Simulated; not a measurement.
# Phonons of Mo

Mo, cubic, space group Im3̄m (No. 229); a = 3.130 Å. Frequencies computed with PBEsol from force constants that density-functional perturbation theory gave on 4 × 4 × 4 wavevectors (a plane-wave cutoff of 420 eV and 24 × 24 × 24 k-points), at the computed lattice constants. The density of states beside it is slightly smoothed.

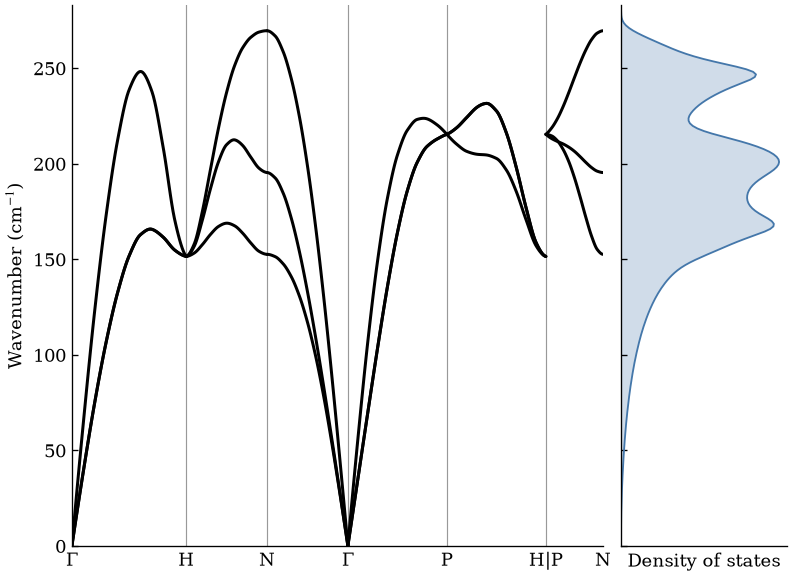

**Which of the acoustic branches coincide along a line from Γ?** Along Γ–H, for example, the two lowest branches coincide: they are the transverse acoustic pair, which reaches 152 cm⁻¹ at H.

**What is the highest frequency on the path, in cm⁻¹ and in meV?** 270 cm⁻¹, which is 33.4 meV.

**What do the slopes of the acoustic branches at Γ tell?** The slopes of the acoustic branches next to Γ give speeds of sound towards H of 3.7 km/s for the two transverse waves and 6.0 km/s for the longitudinal one.

**How many atoms does the primitive cell hold, judging by the number of branches?** One: there are 3 branches, three for each atom.

Run time: 4.6 min on 4 threads of Arm Neoverse V1, shared host (DFPT phonons, PBEsol, Mo, 1 atom, k-mesh 24×24×24, cutoff 420 eV, q-mesh 4×4×4).
